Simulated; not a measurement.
## Molecular dynamics of TaNH2SClF

TaNH2SClF, SMILES [NH2][Ta]([F])(=[S])[Cl], computed with RKS PBE/def2-SVP.

The geometry comes from this level: PBE0-D4/def2-TZVP. Figures and captions count atoms from 1; the log counts them from 0 in places.

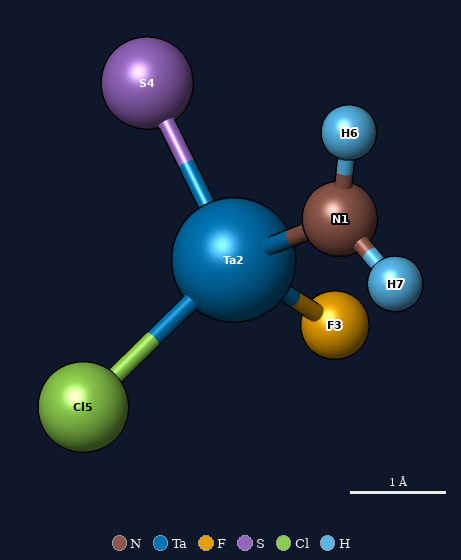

Figure 1. The structure as given in the input (ball-and-stick view, seen at a tilt; atoms are numbered from 1 in the order of the input). Sticks mark near contacts. Bond lengths as drawn: Cl–Ta 2.30 Å, F–Ta 1.87 Å, H–N 1.01 Å, N–Ta 1.95 Å and S–Ta 2.15 Å.

**Input file**
```yaml
crystal:
  periodic: [false, false, false]
  atoms:
    - {symbol: N, position_ang: [-1.180439, 0.251740, 0.159002]}
    - {symbol: Ta, position_ang: [0.681034, -0.231758, -0.133908]}
    - {symbol: F, position_ang: [0.769672, -1.722422, -1.259238]}
    - {symbol: S, position_ang: [1.455192, -0.682278, 1.821782]}
    - {symbol: Cl, position_ang: [1.799624, 1.533171, -1.085536]}
    - {symbol: H, position_ang: [-1.651777, 0.299849, 1.049604]}
    - {symbol: H, position_ang: [-1.812107, 0.483698, -0.597306]}
basis:
  gaussian: {orbitals: def2-SVP}
hamiltonian: {xc: {name: PBE}}
md: {timestep: 1 fs, n_steps: 20, ensemble: nvt_langevin, temperature: 500, initial_velocities: maxwell_boltzmann, friction: 0.01, seed: 736}
```

Launched with:
```bash
dft run in.yaml --threads 4 --pin off --events-out ev --progress --plain --max-ram 10444MiB
```

**Log**
```
Functional definition: PBE
  name "PBE"
  cite "Perdew, Burke & Ernzerhof, Phys. Rev. Lett. 77, 3865 (1996) doi:10.1103/PhysRevLett.77.3865"
  parent pbe
  parameter kappa = 0.804
  parameter beta = 0.06672455060314922
  exchange = pbe_x(kappa = kappa, mu = beta*pi^2/3)
  correlation = pbe_c(beta = beta)
1140 factors; their error is unknown
mean field evaluation 1: about -29122.0908 eV, gradient 7.1e1 eV
mean field evaluation 2: about -29044.9709 eV, gradient 1.9e2 eV
mean field evaluation 4: about -29125.9863 eV, gradient 4.8e1 eV
mean field evaluation 8: about -29132.2265 eV, gradient 9.5e-1 eV
mean field evaluation 16: about -29132.1566 eV, gradient 5.0e-4 eV
mean field -29132.15664354 eV, -1070.5870101652 hartree, gradient 7.0e-5 eV, S^2 0.000000; 0 other end points of the search recorded, 0 dependent functions left out
the calculation of the forces begins
reference -29132.15670365 eV, -1070.5870123740 hartree; 32, 32 occupied and 74, 74 virtual orbitals, 1140 factors
md step     0: t =     0.00 fs  T =   428.6 K  F+E_penalty+E_count = -29132.15664354 eV  E_kin = 0.387780 eV  (30 SCF iters)
these checks for a lower state are left out or cut short: starts, cluster_reference, orbital_swaps, neighbouring_geometries, increment
1140 factors; their error is unknown
mean field -29132.16611767 eV, -1070.5873583328 hartree, gradient 2.1e-5 eV, S^2 0.000000; 0 other end points of the search recorded, 0 dependent functions left out
[... from here on the field's lines of each further geometry are left out, up to the last ...]
md step     1: t =     1.00 fs  T =   437.1 K  F+E_penalty+E_count = -29132.16611767 eV  E_kin = 0.395467 eV  (32 SCF iters)
md step     2: t =     2.00 fs  T =   369.7 K  F+E_penalty+E_count = -29132.15361401 eV  E_kin = 0.334493 eV  (32 SCF iters)
md step     3: t =     3.00 fs  T =   325.5 K  F+E_penalty+E_count = -29132.13349859 eV  E_kin = 0.294517 eV  (32 SCF iters)
md step     4: t =     4.00 fs  T =   319.5 K  F+E_penalty+E_count = -29132.11801528 eV  E_kin = 0.289081 eV  (32 SCF iters)
md step     5: t =     5.00 fs  T =   302.7 K  F+E_penalty+E_count = -29132.10654228 eV  E_kin = 0.273862 eV  (32 SCF iters)
md step     6: t =     6.00 fs  T =   347.2 K  F+E_penalty+E_count = -29132.09310384 eV  E_kin = 0.314172 eV  (33 SCF iters)
md step     7: t =     7.00 fs  T =   313.2 K  F+E_penalty+E_count = -29132.06888981 eV  E_kin = 0.283394 eV  (33 SCF iters)
md step     8: t =     8.00 fs  T =   284.2 K  F+E_penalty+E_count = -29132.03800064 eV  E_kin = 0.257137 eV  (32 SCF iters)
md step     9: t =     9.00 fs  T =   257.8 K  F+E_penalty+E_count = -29132.02061608 eV  E_kin = 0.233232 eV  (33 SCF iters)
md step    10: t =    10.00 fs  T =   261.9 K  F+E_penalty+E_count = -29132.02144708 eV  E_kin = 0.236972 eV  (33 SCF iters)
md step    11: t =    11.00 fs  T =   226.5 K  F+E_penalty+E_count = -29132.02121719 eV  E_kin = 0.204959 eV  (33 SCF iters)
md step    12: t =    12.00 fs  T =   215.8 K  F+E_penalty+E_count = -29132.00952089 eV  E_kin = 0.195232 eV  (34 SCF iters)
md step    13: t =    13.00 fs  T =   223.0 K  F+E_penalty+E_count = -29132.00033008 eV  E_kin = 0.201732 eV  (34 SCF iters)
md step    14: t =    14.00 fs  T =   256.8 K  F+E_penalty+E_count = -29132.00776074 eV  E_kin = 0.232390 eV  (33 SCF iters)
md step    15: t =    15.00 fs  T =   308.7 K  F+E_penalty+E_count = -29132.03002798 eV  E_kin = 0.279333 eV  (33 SCF iters)
md step    16: t =    16.00 fs  T =   336.2 K  F+E_penalty+E_count = -29132.03956094 eV  E_kin = 0.304202 eV  (33 SCF iters)
md step    17: t =    17.00 fs  T =   311.9 K  F+E_penalty+E_count = -29132.02269316 eV  E_kin = 0.282252 eV  (33 SCF iters)
md step    18: t =    18.00 fs  T =   305.2 K  F+E_penalty+E_count = -29132.00212789 eV  E_kin = 0.276112 eV  (32 SCF iters)
md step    19: t =    19.00 fs  T =   340.1 K  F+E_penalty+E_count = -29132.01608046 eV  E_kin = 0.307774 eV  (33 SCF iters)
the calculation of the forces begins
reference -29132.04473814 eV, -1070.5828977175 hartree; 32, 32 occupied and 74, 74 virtual orbitals, 1140 factors
1140 factors; their error is unknown
mean field evaluation 192: about -29132.1189 eV, gradient 9.5e-2 eV
mean field -29132.04467854 eV, -1070.5828955274 hartree, gradient 1.8e-5 eV, S^2 0.000000; 1 other end points of the search recorded, 0 dependent functions left out
the calculation of the forces begins
reference -29132.04473814 eV, -1070.5828977175 hartree; 32, 32 occupied and 74, 74 virtual orbitals, 1140 factors
md step    20: t =    20.00 fs  T =   373.6 K  F+E_penalty+E_count = -29132.04467854 eV  E_kin = 0.338071 eV  (32 SCF iters)
```

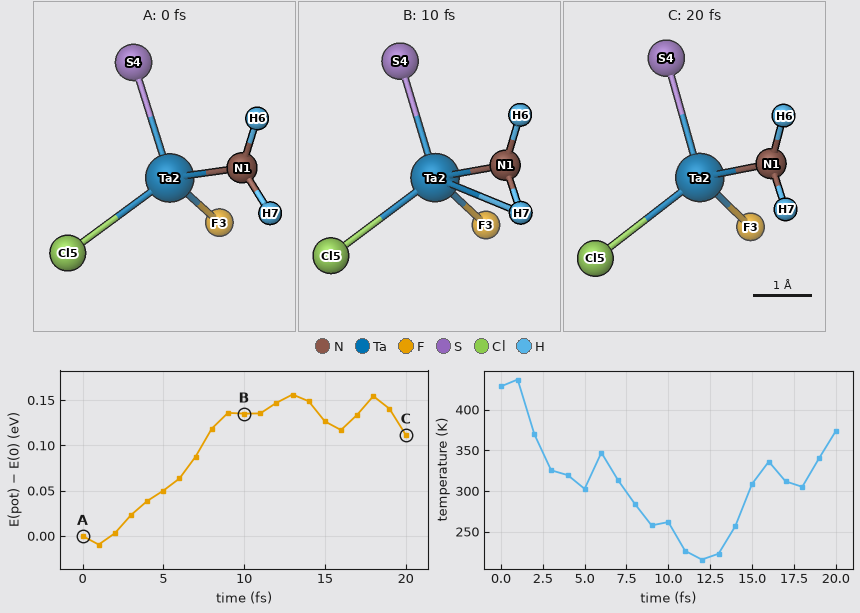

Figure 2. Frames of the molecular dynamics (ball-and-stick, seen at a tilt) above the curves, on which the letters mark them. The trajectory kept here has 21 frames over 20 fs. The temperature starts at 429 K, ranges from 216 to 437 K and averages 287 K over the second half. The potential energy ends 0.112 eV above its first value. After an unweighted best fit of the last frame on the first, the root-mean-square displacement is 0.12 Å, and H7 has moved furthest (0.19 Å).

```
Total energy: -29132.04473814 eV, -1070.5828977175 hartree
Atom 0 at    -1.159772     0.156822     0.244020 Å, force    -0.701795     0.715500    -0.372811 eV/Å
Atom 1 at     0.685027    -0.253318    -0.136722 Å, force     1.329580    -0.117034    -0.716529 eV/Å
Atom 2 at     0.796849    -1.735347    -1.366521 Å, force    -0.103184     0.602308     0.706349 eV/Å
Atom 3 at     1.424164    -0.707021     1.875265 Å, force    -0.003972     0.008809    -0.521929 eV/Å
Atom 4 at     1.755360     1.633100    -1.162153 Å, force    -0.469088    -0.771374     0.563672 eV/Å
Atom 5 at    -1.628119     0.272257     1.136351 Å, force    -0.081574    -0.186857     0.588393 eV/Å
Atom 6 at    -1.728468     0.679838    -0.440960 Å, force     0.030034    -0.251352    -0.247146 eV/Å
Dipole moment:    -0.739666     0.281165    -0.063019 e Å
```

**Trajectory as extended XYZ (Å, eV, eV/Å), 21 frames, from step=0 to step=20**
```
7
Properties=species:S:1:pos:R:3:forces:R:3 step=0 time_fs=0.0 energy=-29132.15664 temperature=428.6
N    -1.1804    0.2517    0.1590    0.3616  -0.0962   0.0524
Ta    0.6810   -0.2318   -0.1339   -0.0407   0.2639  -0.3101
F     0.7697   -1.7224   -1.2592    0.0269  -0.6058  -0.3899
S     1.4552   -0.6823    1.8218    0.2517  -0.1586   0.7071
Cl    1.7996    1.5332   -1.0855    0.2394   0.3855  -0.1597
H    -1.6518    0.2998    1.0496   -0.3898   0.0512   0.6242
H    -1.8121    0.4837   -0.5973   -0.4491   0.1601  -0.5240
7
Properties=species:S:1:pos:R:3:forces:R:3 step=1 time_fs=1.0 energy=-29132.16612 temperature=437.1
N    -1.1702    0.2436    0.1645   -0.5334   0.1639   0.0985
Ta    0.6800   -0.2320   -0.1336    0.3407   0.1064  -0.5166
F     0.7726   -1.7270   -1.2646    0.0056  -0.4476  -0.2708
S     1.4535   -0.6820    1.8221    0.2544  -0.1677   0.7109
Cl    1.7996    1.5395   -1.0873    0.1783   0.3108  -0.1141
H    -1.6450    0.2818    1.0683   -0.1671   0.0397   0.0744
H    -1.7991    0.5134   -0.6022   -0.0785  -0.0055   0.0177
7
Properties=species:S:1:pos:R:3:forces:R:3 step=2 time_fs=2.0 energy=-29132.15361 temperature=369.7
N    -1.1609    0.2349    0.1692   -1.2586   0.4034   0.1489
Ta    0.6789   -0.2321   -0.1333    0.7121  -0.0345  -0.7196
F     0.7740   -1.7308   -1.2704   -0.0123  -0.3055  -0.1614
S     1.4515   -0.6821    1.8225    0.2585  -0.1782   0.7166
Cl    1.7996    1.5458   -1.0894    0.1195   0.2381  -0.0691
H    -1.6368    0.2622    1.0847   -0.0079   0.0461  -0.3507
H    -1.7863    0.5409   -0.6045    0.1888  -0.1694   0.4353
7
Properties=species:S:1:pos:R:3:forces:R:3 step=3 time_fs=3.0 energy=-29132.13350 temperature=325.5
N    -1.1531    0.2267    0.1737   -1.7393   0.5961   0.0528
Ta    0.6778   -0.2322   -0.1332    1.0568  -0.1674  -0.9075
F     0.7743   -1.7342   -1.2768   -0.0282  -0.1672  -0.0524
S     1.4491   -0.6821    1.8233    0.2585  -0.1855   0.7093
Cl    1.7999    1.5518   -1.0917    0.0623   0.1666  -0.0247
H    -1.6271    0.2430    1.0946    0.0214   0.0644  -0.4991
H    -1.7759    0.5611   -0.6037    0.3685  -0.3071   0.7216
7
Properties=species:S:1:pos:R:3:forces:R:3 step=4 time_fs=4.0 energy=-29132.11802 temperature=319.5
N    -1.1469    0.2190    0.1782   -1.9392   0.7039  -0.0795
Ta    0.6770   -0.2322   -0.1331    1.3604  -0.2975  -1.0979
F     0.7743   -1.7375   -1.2839   -0.0430  -0.0212   0.0643
S     1.4464   -0.6823    1.8242    0.2591  -0.1905   0.7000
Cl    1.8000    1.5579   -1.0948    0.0058   0.0936   0.0215
H    -1.6162    0.2264    1.0986   -0.0508   0.0801  -0.4150
H    -1.7658    0.5737   -0.5974    0.4077  -0.3684   0.8065
7
Properties=species:S:1:pos:R:3:forces:R:3 step=5 time_fs=5.0 energy=-29132.10654 temperature=302.7
N    -1.1417    0.2118    0.1825   -1.9024   0.7203  -0.1224
Ta    0.6764   -0.2323   -0.1329    1.6320  -0.4105  -1.2671
F     0.7738   -1.7404   -1.2908   -0.0559   0.1102   0.1716
S     1.4435   -0.6828    1.8253    0.2604  -0.1950   0.6882
Cl    1.7995    1.5639   -1.0985   -0.0478   0.0228   0.0669
H    -1.6045    0.2118    1.1005   -0.1685   0.0937  -0.2454
H    -1.7493    0.5845   -0.5880    0.2822  -0.3415   0.7082
7
Properties=species:S:1:pos:R:3:forces:R:3 step=6 time_fs=6.0 energy=-29132.09310 temperature=347.2
N    -1.1374    0.2051    0.1863   -1.6220   0.6543  -0.1933
Ta    0.6758   -0.2326   -0.1326    1.8833  -0.5136  -1.4310
F     0.7740   -1.7431   -1.2978   -0.0687   0.2358   0.2765
S     1.4404   -0.6832    1.8264    0.2628  -0.2005   0.6786
Cl    1.7987    1.5701   -1.1022   -0.1008  -0.0487   0.1135
H    -1.5921    0.2010    1.0975   -0.3749   0.0997   0.1172
H    -1.7263    0.5978   -0.5749    0.0203  -0.2271   0.4385
7
Properties=species:S:1:pos:R:3:forces:R:3 step=7 time_fs=7.0 energy=-29132.06889 temperature=313.2
N    -1.1344    0.1989    0.1899   -1.1335   0.4831  -0.2498
Ta    0.6753   -0.2330   -0.1325    2.0950  -0.6046  -1.5812
F     0.7752   -1.7455   -1.3055   -0.0817   0.3573   0.3809
S     1.4371   -0.6834    1.8277    0.2643  -0.2047   0.6639
Cl    1.7975    1.5762   -1.1064   -0.1529  -0.1207   0.1611
H    -1.5803    0.1935    1.0916   -0.6379   0.0966   0.6268
H    -1.7019    0.6089   -0.5581   -0.3534  -0.0071  -0.0017
7
Properties=species:S:1:pos:R:3:forces:R:3 step=8 time_fs=8.0 energy=-29132.03800 temperature=284.2
N    -1.1318    0.1933    0.1936   -0.7765   0.3126  -0.1895
Ta    0.6750   -0.2337   -0.1325    2.2730  -0.6805  -1.6866
F     0.7771   -1.7475   -1.3129   -0.0940   0.4596   0.4713
S     1.4341   -0.6838    1.8295    0.2615  -0.2044   0.6308
Cl    1.7957    1.5816   -1.1110   -0.1979  -0.1849   0.2042
H    -1.5729    0.1882    1.0892   -0.8007   0.0908   0.9584
H    -1.6812    0.6194   -0.5427   -0.6654   0.2068  -0.3885
7
Properties=species:S:1:pos:R:3:forces:R:3 step=9 time_fs=9.0 energy=-29132.02062 temperature=257.8
N    -1.1295    0.1884    0.1978   -0.7954   0.2965  -0.1176
Ta    0.6749   -0.2346   -0.1327    2.4133  -0.7468  -1.7461
F     0.7793   -1.7493   -1.3198   -0.1061   0.5480   0.5504
S     1.4317   -0.6845    1.8320    0.2536  -0.1987   0.5767
Cl    1.7932    1.5866   -1.1157   -0.2361  -0.2412   0.2424
H    -1.5710    0.1867    1.0935   -0.7979   0.0929   0.9418
H    -1.6657    0.6317   -0.5356   -0.7315   0.2491  -0.4477
7
Properties=species:S:1:pos:R:3:forces:R:3 step=10 time_fs=10.0 energy=-29132.02145 temperature=261.9
N    -1.1274    0.1834    0.2022   -1.2457   0.4842   0.0129
Ta    0.6749   -0.2359   -0.1329    2.5152  -0.7859  -1.7733
F     0.7817   -1.7505   -1.3266   -0.1163   0.6156   0.6144
S     1.4299   -0.6848    1.8347    0.2443  -0.1918   0.5134
Cl    1.7907    1.5913   -1.1203   -0.2707  -0.2946   0.2776
H    -1.5744    0.1883    1.1059   -0.5900   0.0968   0.5116
H    -1.6582    0.6465   -0.5356   -0.5369   0.0756  -0.1567
7
Properties=species:S:1:pos:R:3:forces:R:3 step=11 time_fs=11.0 energy=-29132.02122 temperature=226.5
N    -1.1262    0.1785    0.2067   -1.9343   0.7670   0.3357
Ta    0.6749   -0.2373   -0.1332    2.5673  -0.7856  -1.7642
F     0.7840   -1.7505   -1.3327   -0.1233   0.6560   0.6576
S     1.4288   -0.6854    1.8376    0.2342  -0.1843   0.4433
Cl    1.7885    1.5956   -1.1244   -0.3016  -0.3455   0.3098
H    -1.5850    0.1903    1.1252   -0.2054   0.0833  -0.2236
H    -1.6606    0.6605   -0.5357   -0.2369  -0.1909   0.2414
7
Properties=species:S:1:pos:R:3:forces:R:3 step=12 time_fs=12.0 energy=-29132.00952 temperature=215.8
N    -1.1272    0.1747    0.2111   -2.4351   0.9429   0.7856
Ta    0.6750   -0.2389   -0.1336    2.5385  -0.7588  -1.7064
F     0.7861   -1.7501   -1.3381   -0.1278   0.6817   0.6885
S     1.4282   -0.6866    1.8408    0.2173  -0.1711   0.3545
Cl    1.7864    1.5991   -1.1281   -0.3278  -0.3926   0.3385
H    -1.5979    0.1935    1.1460    0.1806   0.0532  -0.9185
H    -1.6685    0.6680   -0.5312   -0.0459  -0.3552   0.4578
7
Properties=species:S:1:pos:R:3:forces:R:3 step=13 time_fs=13.0 energy=-29132.00033 temperature=223.0
N    -1.1293    0.1713    0.2149   -2.5578   0.9556   1.1670
Ta    0.6754   -0.2406   -0.1340    2.4793  -0.7321  -1.6290
F     0.7881   -1.7497   -1.3432   -0.1313   0.7076   0.7192
S     1.4280   -0.6886    1.8443    0.1935  -0.1520   0.2522
Cl    1.7840    1.6024   -1.1324   -0.3527  -0.4399   0.3680
H    -1.6074    0.1998    1.1594    0.4111   0.0096  -1.2802
H    -1.6731    0.6702   -0.5208   -0.0421  -0.3488   0.4029
7
Properties=species:S:1:pos:R:3:forces:R:3 step=14 time_fs=14.0 energy=-29132.00776 temperature=256.8
N    -1.1319    0.1679    0.2188   -2.3826   0.8892   1.2615
Ta    0.6762   -0.2422   -0.1343    2.3957  -0.6982  -1.5425
F     0.7897   -1.7490   -1.3479   -0.1324   0.7286   0.7463
S     1.4276   -0.6911    1.8482    0.1665  -0.1301   0.1456
Cl    1.7810    1.6061   -1.1371   -0.3758  -0.4876   0.3984
H    -1.6131    0.2076    1.1605    0.4475  -0.0377  -1.2270
H    -1.6753    0.6699   -0.5078   -0.1190  -0.2641   0.2178
7
Properties=species:S:1:pos:R:3:forces:R:3 step=15 time_fs=15.0 energy=-29132.03003 temperature=308.7
N    -1.1350    0.1646    0.2231   -1.9651   0.8125   0.8713
Ta    0.6775   -0.2439   -0.1346    2.2831  -0.6396  -1.4378
F     0.7911   -1.7473   -1.3524   -0.1304   0.7325   0.7615
S     1.4271   -0.6936    1.8526    0.1342  -0.1064   0.0303
Cl    1.7775    1.6103   -1.1416   -0.3972  -0.5367   0.4289
H    -1.6127    0.2160    1.1486    0.2453  -0.0719  -0.6806
H    -1.6797    0.6703   -0.4934   -0.1699  -0.1905   0.0263
7
Properties=species:S:1:pos:R:3:forces:R:3 step=16 time_fs=16.0 energy=-29132.03956 temperature=336.2
N    -1.1387    0.1612    0.2278   -1.3740   0.7388   0.0357
Ta    0.6789   -0.2455   -0.1350    2.1553  -0.5625  -1.3098
F     0.7926   -1.7446   -1.3567   -0.1270   0.7216   0.7659
S     1.4267   -0.6963    1.8575    0.0961  -0.0797  -0.0978
Cl    1.7739    1.6150   -1.1459   -0.4183  -0.5873   0.4599
H    -1.6094    0.2250    1.1285   -0.1596  -0.0782   0.2798
H    -1.6862    0.6724   -0.4785   -0.1725  -0.1526  -0.1337
7
Properties=species:S:1:pos:R:3:forces:R:3 step=17 time_fs=17.0 energy=-29132.02269 temperature=311.9
N    -1.1431    0.1589    0.2331   -0.7728   0.6759  -0.9391
Ta    0.6802   -0.2473   -0.1352    1.9890  -0.4630  -1.1690
F     0.7936   -1.7418   -1.3598   -0.1220   0.6977   0.7589
S     1.4262   -0.6989    1.8624    0.0617  -0.0543  -0.2196
Cl    1.7697    1.6196   -1.1502   -0.4365  -0.6374   0.4897
H    -1.6084    0.2357    1.1097   -0.6028  -0.0566   1.3132
H    -1.6963    0.6748   -0.4647   -0.1167  -0.1623  -0.2341
7
Properties=species:S:1:pos:R:3:forces:R:3 step=18 time_fs=18.0 energy=-29132.00213 temperature=305.2
N    -1.1480    0.1574    0.2379   -0.3639   0.6226  -1.5343
Ta    0.6816   -0.2492   -0.1355    1.7962  -0.3547  -1.0339
F     0.7948   -1.7397   -1.3621   -0.1169   0.6728   0.7485
S     1.4256   -0.7013    1.8668    0.0352  -0.0321  -0.3249
Cl    1.7653    1.6244   -1.1543   -0.4524  -0.6878   0.5183
H    -1.6100    0.2480    1.1016   -0.8427  -0.0351   1.9238
H    -1.7074    0.6776   -0.4526   -0.0554  -0.1859  -0.2975
7
Properties=species:S:1:pos:R:3:forces:R:3 step=19 time_fs=19.0 energy=-29132.01608 temperature=340.1
N    -1.1535    0.1568    0.2415   -0.3855   0.6376  -1.2720
Ta    0.6832   -0.2513   -0.1360    1.5783  -0.2433  -0.8914
F     0.7959   -1.7381   -1.3644   -0.1113   0.6476   0.7357
S     1.4250   -0.7042    1.8709    0.0142  -0.0114  -0.4230
Cl    1.7606    1.6292   -1.1583   -0.4648  -0.7353   0.5443
H    -1.6167    0.2603    1.1115   -0.6250  -0.0761   1.6014
H    -1.7173    0.6800   -0.4450   -0.0058  -0.2193  -0.2951
7
Properties=species:S:1:pos:R:3:forces:R:3 step=20 time_fs=20.0 energy=-29132.04468 temperature=373.6
N    -1.1598    0.1568    0.2440   -0.7018   0.7155  -0.3728
Ta    0.6850   -0.2533   -0.1367    1.3296  -0.1170  -0.7165
F     0.7968   -1.7353   -1.3665   -0.1032   0.6023   0.7063
S     1.4242   -0.7070    1.8753   -0.0040   0.0088  -0.5219
Cl    1.7554    1.6331   -1.1622   -0.4691  -0.7714   0.5637
H    -1.6281    0.2723    1.1364   -0.0816  -0.1869   0.5884
H    -1.7285    0.6798   -0.4410    0.0300  -0.2514  -0.2471
```

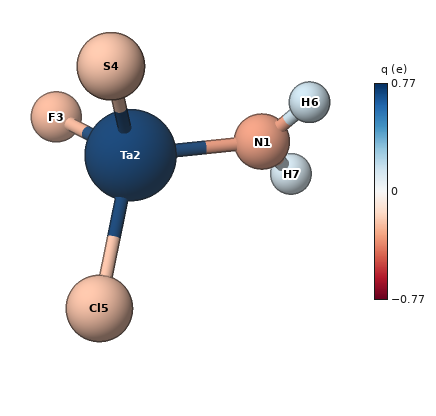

Figure 3. Mulliken charges, as the colour of each atom (ball-and-stick view, seen at a tilt; atoms are numbered from 1 in the order of the input). By element: N −0.34, Ta +0.74, F −0.28, S −0.22, Cl −0.23 and H +0.16 to +0.17 e.

**Summary**

```csv
quantity,value
outcome,finished
mean temperature over the second half,287 K
trajectory,"20 steps, 20 fs"
ensemble,nvt_langevin
temperature in the input,500 K
time step,1 fs
potential energy (last step),−29132.0447 eV
SCF solution under orbital rotations (last step),stable
largest force (length of the vector) (last step),1.515 eV/Å
dipole moment (last step),3.81 D
hardware,"4 threads of AMD EPYC, 15 GiB of memory available, shared host"
wall time,9.5 s (CPU time 34 s)
peak memory,0.2 GiB
```

So short a trajectory is not equilibrated. The logged temperature at the start can lie below the typed one, since it is counted over all degrees of freedom. The temperature stays far from the 500 K of the thermostat over the second half: the run isn't equilibrated.
